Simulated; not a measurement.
LaC$_{2}$: geometry relaxation (part 1 of 2)

- system: LaC$_{2}$ (I4/mmm, 3 atoms in the cell)
- method: DFT, PBE, plane waves, PAW, no spin polarisation

The structure derives from an entry of the Crystallography Open Database.

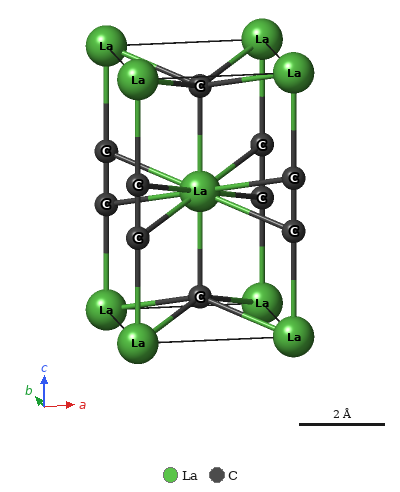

**Figure 1.** The starting structure (ball-and-stick view of the cell 2 times as large as that of the calculation, set on its symmetry axes, seen slightly off an axis).

### Results in brief

```csv
quantity,value
outcome,converged
space group (tolerance 0.01 Å),I4/mmm (139)
electrons treated,19
free energy,−6750.6842 eV
Fermi energy,11.752 eV
gap on the k-point mesh,none (metallic)
pressure,15.60 GPa
final volume,45.53 Å³
largest force (length of the vector) at the end,0.001 eV/Å
final cell,"a = 4.175 Å, b = 4.175 Å, c = 4.175 Å, α = 126.44°, β = 126.44°, γ = 79.16°"
hardware,"1 thread of Intel Xeon @ 2.90GHz (Ice Lake), 64 GiB of memory available, shared host"
wall time,66 s
peak memory,0.45 GiB
```

### Remarks

Settings chosen away from the usual ones: volume x 0.88, shape and atoms relaxed. These settings are looser than, or depart from, a standard set-up, so the numbers are not reference values for this system. Results for this metal are sensitive to the k-point mesh. Warnings of the run: the cutoff is below the recommended one.

### The input
```yaml
crystal:
  lattice:
    - [-1.8844354004, 1.8844354004, 3.205435265]
    - [1.8844354004, -1.8844354004, 3.205435265]
    - [1.8844354004, 1.8844354004, -3.205435265]
  atoms:
    - { symbol: La, position: [0.0, 0.0, 0.0] }
    - { symbol: C, position: [0.399338445, 0.399338445, 0.0] }
    - { symbol: C, position: [0.600661555, 0.600661555, 0.0] }
basis:
  ecutwfc: 240.0
kpoints:
  mp_grid: { grid: [16, 16, 16] }
hamiltonian:
  xc: pbe
scf:
  occupations: { method: fermi_dirac, width: 0.15 }
output:
  forces: true
  stress: true
  eigenvalues: true
  write_density: true
  write_potential: true
  elf: true
  volumetric_format: npy
relax:
  adjacent_minimum: "off"
  f_tol: 0.01
  max_steps: 30
  cell: { stress_tol: 0.1, fix: [volume] }
```

Launch command:
```bash
dft run input.yaml --threads 1 --pin off --max-ram 2560MiB --backend cpu --events-out ev --progress --plain --runs-dir out
```

### The program's output
```
Warning: basis.ecutwfc = 240 eV is below the records' recommended 420 eV, and the density's cutoff is lower with it unless basis.ecutrho_ratio is high enough to keep the records' density cutoff: compare with a run at a higher cutoff
Engine: dft, x86_64-unknown-linux-gnu
Pseudopotentials: kind: paw
Pseudopotential: La, paw, valence charge 11, recommended cutoff 420 eV (normal), La.paw
Pseudopotential: C, paw, valence charge 4, recommended cutoff 420 eV (normal), C.paw
Functional definition: PBE
  parameter kappa = 0.804
  parameter beta = 0.06672455060314922
  exchange = pbe_x(kappa = kappa, mu = beta*pi^2/3)
  correlation = pbe_c(beta = beta)
Crystal: 3 atoms, lattice volume = 45.531 Å³
Basis set: ecut = 240 eV, 405 PW (Γ), exchange–correlation on 48×48×48 points (8 copies of the dense FFT grid, shifted against one another)
Bands: 14, of which v1, the nominal top of the filled ones, is band 10 counted from 1 (9 counted from 0)
Symmetry: 16 space group operations
Space group: I4/mmm (ITA 139), of the structure as read, at distance tolerance 3.6e-5 Å
k-points: 349 of 4096
Non-local potential: La, projectors of the file, l = 0: 3, l = 1: 2, l = 2: 2, l = 3: 3
Non-local potential: C, projectors of the file, l = 0: 2, l = 1: 2, l = 2: 1
PAW form: soft (Blöchl's): semilocal exchange-correlation on the pseudo side does not see the compensation charge
PAW one-centre angular grid: La, 590 points (default); XC on 64 Gauss nodes
PAW one-centre angular grid: C, 110 points (default); XC on 64 Gauss nodes
Initial density: superposition of atomic densities (neutral atoms: chi_scale 0, normalization atom), corrected by the library's trained network
Initial wavefunctions: pseudopotential atomic-orbital guess
Functional: x = pbe(κ = 0.804, μ = 0.2195149727645171), c = pbe(β = 0.06672455060314922)
SCF iter   1: F=—  HF=-6750.677992 eV  |F-HF|=—  |Δ(HF+E_count)|=         —  Δρ=1.98e-2  dr2=5.76e-2  ethr=1.77e-3  ⟨swp⟩=4.0  Hψ=22382  notcnv=0
preconditioner: auto → Kerker (q_TF=auto, 2.358 Å⁻¹)  [metal: Δε(μ)=0.006 eV  Ē_g=11.771 eV  σ=0.150 eV  W_gap=0.01  n_scr=14 (ndim 8)  ℏωp=22.7 eV  f_vac=0.000  D(μ)=0.88/eV (n_scr^D=0)]
SCF iter   2: F=—  HF=-6750.678049 eV  |F-HF|=—  |Δ(HF+E_count)|=   5.73e-5  Δρ=1.01e-2  dr2=1.15e-2  ethr=3.03e-4  ⟨swp⟩=2.1  Hψ=9478  notcnv=0
SCF iter   3: F=—  HF=-6750.680059 eV  |F-HF|=—  |Δ(HF+E_count)|=   2.01e-3  Δρ=1.45e-3  dr2=3.62e-4  ethr=6.07e-5  ⟨swp⟩=2.0  Hψ=6494  notcnv=0
SCF iter   4: F=—  HF=-6750.680101 eV  |F-HF|=—  |Δ(HF+E_count)|=   4.24e-5  Δρ=1.42e-4  dr2=1.32e-5  ethr=1.90e-6  ⟨swp⟩=2.6  Hψ=7618  notcnv=0
SCF iter   5: F=—  HF=-6750.680094 eV  |F-HF|=—  |Δ(HF+E_count)|=   7.25e-6  Δρ=4.22e-5  dr2=1.11e-6  ethr=6.93e-8  ⟨swp⟩=2.2  Hψ=7316  notcnv=0
SCF iter   6: F=-6750.680094 eV  HF=-6750.680094 eV  |F-HF|=8.93e-9  |Δ(HF+E_count)|=   1.34e-7  Δρ=9.58e-6  dr2=6.16e-8  ethr=5.26e-10  ⟨swp⟩=9.3  Hψ=35124  notcnv=0
SCF 1 converged in 6 iterations: F = -6750.680094 eV  dr2 = 6.16e-8
  greatest PAW one-centre occupation: 0.981 electrons in one spin orbital (limit 2), on the La atom at site 0 (counted from 0), in its partial waves of l = 0
relax step   1: F+E_penalty+E_count = -6750.68009439 eV  Δ(F+E_penalty+E_count) = +0.000e0 eV  max|allowed force component| = 6.124e-1 eV/Å  Δτ_max = 0.0000 Å  P = +16.587 GPa  Ω = 45.531 Å³  fix = [volume]  reactions: volume +16.587 GPa  (6 SCF iters, dr2 threshold 1.00e-7 eV, accepted)
Basis set: ecut = 240 eV, 371 PW (Γ), exchange–correlation on 48×48×48 points (8 copies of the dense FFT grid, shifted against one another)
Initial density: handed on by an earlier stage of this run
Initial wavefunctions: those handed on with the density
iter 1 solved again at ethr=9.09e-5 eV; its pass at ethr=3.10e-3 eV (dr2=1.73e-2 eV) is discarded
SCF iter   1: F=—  HF=-6750.644073 eV  |F-HF|=—  |Δ(HF+E_count)|=         —  Δρ=6.08e-3  dr2=1.74e-2  ethr=9.09e-5  ⟨swp⟩=1.3  Hψ=43079  notcnv=0
preconditioner: auto → Kerker (q_TF=auto, 2.358 Å⁻¹)  [metal: Δε(μ)=0.011 eV  Ē_g=11.779 eV  σ=0.150 eV  W_gap=0.02  n_scr=14 (ndim 8)  ℏωp=22.7 eV  f_vac=0.000  D(μ)=0.85/eV (n_scr^D=0)]
SCF iter   2: F=—  HF=-6750.640376 eV  |F-HF|=—  |Δ(HF+E_count)|=   3.70e-3  Δρ=3.43e-3  dr2=5.86e-3  ethr=9.09e-5  ⟨swp⟩=1.6  Hψ=5849  notcnv=0
SCF iter   3: F=—  HF=-6750.638430 eV  |F-HF|=—  |Δ(HF+E_count)|=   1.95e-3  Δρ=5.26e-4  dr2=1.52e-4  ethr=3.09e-5  ⟨swp⟩=2.0  Hψ=6504  notcnv=0
SCF iter   4: F=—  HF=-6750.638408 eV  |F-HF|=—  |Δ(HF+E_count)|=   2.19e-5  Δρ=1.51e-4  dr2=1.08e-5  ethr=7.97e-7  ⟨swp⟩=2.6  Hψ=7941  notcnv=0
SCF iter   5: F=—  HF=-6750.638411 eV  |F-HF|=—  |Δ(HF+E_count)|=   2.81e-6  Δρ=3.13e-5  dr2=4.14e-7  ethr=5.67e-8  ⟨swp⟩=2.2  Hψ=8195  notcnv=0
SCF iter   6: F=-6750.638411 eV  HF=-6750.638411 eV  |F-HF|=5.91e-9  |Δ(HF+E_count)|=   3.06e-7  Δρ=5.08e-6  dr2=1.06e-8  ethr=1.58e-9  ⟨swp⟩=9.9  Hψ=37639  notcnv=0
SCF 2 converged in 6 iterations: F = -6750.638411 eV  dr2 = 1.06e-8
relax step   2: F+E_penalty+E_count = -6750.63841149 eV  Δ(F+E_penalty+E_count) = +4.168e-2 eV  max|allowed force component| = 1.645e-1 eV/Å  Δτ_max = 0.0200 Å  P = +18.289 GPa  Ω = 45.531 Å³  energy of the carried Pulay correction = +2.190e-15 eV  fix = [volume]  (6 SCF iters, dr2 threshold 3.00e-7 eV, rejected (line search))
iter 1 solved again at ethr=3.80e-5 eV; its pass at ethr=3.10e-3 eV (dr2=7.23e-3 eV) is discarded
SCF iter   1: F=—  HF=-6750.690104 eV  |F-HF|=—  |Δ(HF+E_count)|=         —  Δρ=4.24e-3  dr2=7.30e-3  ethr=3.80e-5  ⟨swp⟩=1.4  Hψ=41221  notcnv=0
preconditioner: auto → Kerker (q_TF=auto, 2.358 Å⁻¹)  [metal: Δε(μ)=0.011 eV  Ē_g=11.799 eV  σ=0.150 eV  W_gap=0.02  n_scr=14 (ndim 8)  ℏωp=22.7 eV  f_vac=0.000  D(μ)=0.87/eV (n_scr^D=0)]
SCF iter   2: F=—  HF=-6750.688648 eV  |F-HF|=—  |Δ(HF+E_count)|=   1.46e-3  Δρ=2.50e-3  dr2=2.84e-3  ethr=3.80e-5  ⟨swp⟩=1.1  Hψ=4918  notcnv=0
SCF iter   3: F=—  HF=-6750.687674 eV  |F-HF|=—  |Δ(HF+E_count)|=   9.74e-4  Δρ=3.23e-4  dr2=4.87e-5  ethr=1.50e-5  ⟨swp⟩=2.2  Hψ=7243  notcnv=0
SCF iter   4: F=—  HF=-6750.687669 eV  |F-HF|=—  |Δ(HF+E_count)|=   5.54e-6  Δρ=7.89e-5  dr2=2.20e-6  ethr=2.56e-7  ⟨swp⟩=2.4  Hψ=7428  notcnv=0
SCF iter   5: F=—  HF=-6750.687669 eV  |F-HF|=—  |Δ(HF+E_count)|=   7.87e-7  Δρ=1.93e-5  dr2=1.89e-7  ethr=1.16e-8  ⟨swp⟩=2.6  Hψ=7708  notcnv=0
SCF iter   6: F=—  HF=-6750.687669 eV  |F-HF|=—  |Δ(HF+E_count)|=   9.51e-8  Δρ=5.23e-6  dr2=1.28e-8  ethr=9.96e-10  ⟨swp⟩=2.7  Hψ=8279  notcnv=0
SCF iter   7: F=—  HF=-6750.687669 eV  |F-HF|=—  |Δ(HF+E_count)|=   5.87e-9  Δρ=1.54e-6  dr2=9.05e-10  ethr=6.76e-11  ⟨swp⟩=2.2  Hψ=7383  notcnv=0
SCF iter   8: F=-6750.687669 eV  HF=-6750.687669 eV  |F-HF|=2.09e-11  |Δ(HF+E_count)|=  4.43e-10  Δρ=2.67e-7  dr2=3.55e-11  ethr=1.00e-12  ⟨swp⟩=7.2  Hψ=26222  notcnv=0
the search or the solves at the SCF's close seem to have found levels that the self-consistency loop had missed (the run counts 1). By its estimate they hold under 1e-12 electrons; where the run keeps them, the occupations were computed again with them
SCF 3 converged in 8 iterations: F = -6750.687669 eV  dr2 = 3.55e-11
relax step   3: F+E_penalty+E_count = -6750.68766947 eV  Δ(F+E_penalty+E_count) = -7.575e-3 eV  max|allowed force component| = 1.989e-1 eV/Å  Δτ_max = 0.0101 Å  P = +16.104 GPa  Ω = 45.531 Å³  fix = [volume]  reactions: volume +16.104 GPa  (8 SCF iters, accepted)
iter 1 solved again at ethr=1.28e-6 eV; its pass at ethr=3.10e-3 eV (dr2=2.44e-4 eV) is discarded
SCF iter   1: F=—  HF=-6750.688224 eV  |F-HF|=—  |Δ(HF+E_count)|=         —  Δρ=8.10e-4  dr2=2.79e-4  ethr=1.28e-6  ⟨swp⟩=2.4  Hψ=36916  notcnv=0
preconditioner: auto → Kerker (q_TF=auto, 2.358 Å⁻¹)  [metal: Δε(μ)=0.017 eV  Ē_g=11.797 eV  σ=0.150 eV  W_gap=0.03  n_scr=14 (ndim 8)  ℏωp=22.7 eV  f_vac=0.000  D(μ)=0.87/eV (n_scr^D=0)]
SCF iter   2: F=—  HF=-6750.688147 eV  |F-HF|=—  |Δ(HF+E_count)|=   7.69e-5  Δρ=3.66e-4  dr2=4.48e-5  ethr=1.28e-6  ⟨swp⟩=2.0  Hψ=6230  notcnv=0
SCF iter   3: F=—  HF=-6750.688131 eV  |F-HF|=—  |Δ(HF+E_count)|=   1.57e-5  Δρ=5.20e-5  dr2=7.02e-7  ethr=2.36e-7  ⟨swp⟩=2.0  Hψ=6814  notcnv=0
SCF iter   4: F=-6750.688131 eV  HF=-6750.688131 eV  |F-HF|=1.08e-8  |Δ(HF+E_count)|=   1.99e-7  Δρ=7.65e-6  dr2=3.28e-8  ethr=1.58e-9  ⟨swp⟩=9.2  Hψ=36201  notcnv=0
SCF 4 converged in 4 iterations: F = -6750.688131 eV  dr2 = 3.28e-8
relax step   4: F+E_penalty+E_count = -6750.68813098 eV  Δ(F+E_penalty+E_count) = -4.615e-4 eV  max|allowed force component| = 1.707e-3 eV/Å  Δτ_max = 0.0014 Å  P = +16.409 GPa  Ω = 45.531 Å³  energy of the carried Pulay correction = +2.190e-15 eV  fix = [volume]  reactions: volume +16.409 GPa  (4 SCF iters, dr2 threshold 3.00e-7 eV, accepted)
Initial wavefunctions: pseudopotential atomic-orbital guess (no wavefunctions were taken with the density)
iter 1 solved again at ethr=1.40e-7 eV; its pass at ethr=3.10e-3 eV (dr2=2.66e-5 eV) is discarded
SCF iter   1: F=—  HF=-6750.673915 eV  |F-HF|=—  |Δ(HF+E_count)|=         —  Δρ=3.97e-4  dr2=1.46e-5  ethr=1.40e-7  ⟨swp⟩=3.6  Hψ=37911  notcnv=0
preconditioner: auto → Kerker (q_TF=auto, 2.358 Å⁻¹)  [metal: Δε(μ)=0.024 eV  Ē_g=11.788 eV  σ=0.150 eV  W_gap=0.04  n_scr=14 (ndim 8)  ℏωp=22.7 eV  f_vac=0.000  D(μ)=0.87/eV (n_scr^D=0)]
SCF iter   2: F=—  HF=-6750.673917 eV  |F-HF|=—  |Δ(HF+E_count)|=   2.05e-6  Δρ=2.13e-4  dr2=4.29e-6  ethr=7.68e-8  ⟨swp⟩=1.0  Hψ=4892  notcnv=0
SCF iter   3: F=—  HF=-6750.673921 eV  |F-HF|=—  |Δ(HF+E_count)|=   3.42e-6  Δρ=1.07e-5  dr2=4.81e-8  ethr=2.26e-8  ⟨swp⟩=2.6  Hψ=8427  notcnv=0
SCF iter   4: F=—  HF=-6750.673921 eV  |F-HF|=—  |Δ(HF+E_count)|=   1.98e-7  Δρ=2.25e-6  dr2=3.37e-9  ethr=2.53e-10  ⟨swp⟩=2.3  Hψ=8470  notcnv=0
SCF iter   5: F=—  HF=-6750.673921 eV  |F-HF|=—  |Δ(HF+E_count)|=  2.11e-10  Δρ=8.48e-7  dr2=4.53e-10  ethr=1.77e-11  ⟨swp⟩=2.7  Hψ=8129  notcnv=0
SCF iter   6: F=-6750.673921 eV  HF=-6750.673921 eV  |F-HF|=0.00e0  |Δ(HF+E_count)|=  3.55e-11  Δρ=2.05e-7  dr2=2.08e-11  ethr=1.00e-12  ⟨swp⟩=6.0  Hψ=21859  notcnv=0
SCF 5 converged in 6 iterations: F = -6750.673921 eV  dr2 = 2.08e-11
relax step   5: F+E_penalty+E_count = -6750.67392061 eV  Δ(F+E_penalty+E_count) = +1.421e-2 eV  max|allowed force component| = 7.739e-3 eV/Å  Δτ_max = 0.0000 Å  P = +16.390 GPa  Ω = 45.531 Å³  fix = [volume]  reactions: volume +16.390 GPa  stress off target by 4.52e0 GPa on what of the cell is left free  SCF on the basis re-selected at this cell (its energy is not comparable with the rows above)  (6 SCF iters)
basis re-selected at this cell: Δ(F+E_penalty+E_count) = +1.421e-2 eV, ΔP = -0.019 GPa vs the last step (what re-selecting the basis moved, of the pressure what is left beyond the Pulay correction that the steps carried, after the strain that the cell walked since its last selection, with what the two solves' SCF thresholds leave and, on support functions, any second-order correction that the steps lacked; it is no measure of the basis error at this ecutwfc). This SCF's stress stands 4.52e0 GPa from its target on what of the cell is left free (relax.cell.stress_tol is 1.00e-1 GPa) and its largest allowed force component is 7.74e-3 eV/Å (relax.f_tol is 1.00e-2 eV/Å): not within both, so this SCF does not close the relaxation
iter 1 solved again at ethr=6.18e-6 eV; its pass at ethr=3.10e-3 eV (dr2=1.18e-3 eV) is discarded
SCF iter   1: F=—  HF=-6750.663453 eV  |F-HF|=—  |Δ(HF+E_count)|=         —  Δρ=1.67e-3  dr2=1.20e-3  ethr=6.18e-6  ⟨swp⟩=1.5  Hψ=40085  notcnv=0
preconditioner: auto → Kerker (q_TF=auto, 2.358 Å⁻¹)  [metal: Δε(μ)=0.015 eV  Ē_g=11.779 eV  σ=0.150 eV  W_gap=0.03  n_scr=10 (ndim 8)  ℏωp=22.7 eV  f_vac=0.000  D(μ)=0.88/eV (n_scr^D=0)]
SCF iter   2: F=—  HF=-6750.663221 eV  |F-HF|=—  |Δ(HF+E_count)|=   2.32e-4  Δρ=9.93e-4  dr2=4.70e-4  ethr=6.18e-6  ⟨swp⟩=1.1  Hψ=4924  notcnv=0
SCF iter   3: F=—  HF=-6750.663059 eV  |F-HF|=—  |Δ(HF+E_count)|=   1.62e-4  Δρ=1.32e-4  dr2=8.27e-6  ethr=2.47e-6  ⟨swp⟩=2.1  Hψ=6941  notcnv=0
SCF iter   4: F=—  HF=-6750.663051 eV  |F-HF|=—  |Δ(HF+E_count)|=   7.64e-6  Δρ=3.64e-5  dr2=5.06e-7  ethr=4.35e-8  ⟨swp⟩=2.2  Hψ=7042  notcnv=0
SCF iter   5: F=-6750.663052 eV  HF=-6750.663051 eV  |F-HF|=1.76e-8  |Δ(HF+E_count)|=   1.15e-7  Δρ=9.67e-6  dr2=3.93e-8  ethr=1.58e-9  ⟨swp⟩=9.4  Hψ=36134  notcnv=0
SCF 6 converged in 5 iterations: F = -6750.663052 eV  dr2 = 3.93e-8
relax step   6: F+E_penalty+E_count = -6750.66305151 eV  Δ(F+E_penalty+E_count) = +1.087e-2 eV  max|allowed force component| = 7.400e-4 eV/Å  Δτ_max = 0.0043 Å  P = +15.766 GPa  Ω = 45.531 Å³  energy of the carried Pulay correction = -1.922e-2 eV  fix = [volume]  reactions: volume +15.766 GPa  (5 SCF iters, dr2 threshold 3.00e-7 eV, accepted)
iter 1 solved again at ethr=2.56e-7 eV; its pass at ethr=3.10e-3 eV (dr2=4.87e-5 eV) is discarded
SCF iter   1: F=—  HF=-6750.683337 eV  |F-HF|=—  |Δ(HF+E_count)|=         —  Δρ=5.50e-4  dr2=2.55e-5  ethr=2.56e-7  ⟨swp⟩=3.0  Hψ=35966  notcnv=0
preconditioner: auto → Kerker (q_TF=auto, 2.358 Å⁻¹)  [metal: Δε(μ)=0.026 eV  Ē_g=11.779 eV  σ=0.150 eV  W_gap=0.04  n_scr=10 (ndim 8)  ℏωp=22.7 eV  f_vac=0.000  D(μ)=0.88/eV (n_scr^D=0)]
SCF iter   2: F=—  HF=-6750.683385 eV  |F-HF|=—  |Δ(HF+E_count)|=   4.81e-5  Δρ=2.94e-4  dr2=7.61e-6  ethr=1.34e-7  ⟨swp⟩=1.0  Hψ=4895  notcnv=0
SCF iter   3: F=—  HF=-6750.683407 eV  |F-HF|=—  |Δ(HF+E_count)|=   2.14e-5  Δρ=1.49e-5  dr2=9.36e-8  ethr=4.01e-8  ⟨swp⟩=2.4  Hψ=8180  notcnv=0
SCF iter   4: F=—  HF=-6750.683407 eV  |F-HF|=—  |Δ(HF+E_count)|=   1.29e-7  Δρ=3.73e-6  dr2=1.05e-8  ethr=4.93e-10  ⟨swp⟩=2.3  Hψ=8663  notcnv=0
SCF iter   5: F=—  HF=-6750.683407 eV  |F-HF|=—  |Δ(HF+E_count)|=  3.74e-10  Δρ=1.55e-6  dr2=1.53e-9  ethr=5.51e-11  ⟨swp⟩=2.2  Hψ=6845  notcnv=0
SCF iter   6: F=-6750.683407 eV  HF=-6750.683407 eV  |F-HF|=2.73e-12  |Δ(HF+E_count)|=  1.86e-10  Δρ=3.42e-7  dr2=5.72e-11  ethr=1.00e-12  ⟨swp⟩=4.6  Hψ=25240  notcnv=0
SCF 7 converged in 6 iterations: F = -6750.683407 eV  dr2 = 5.72e-11
```
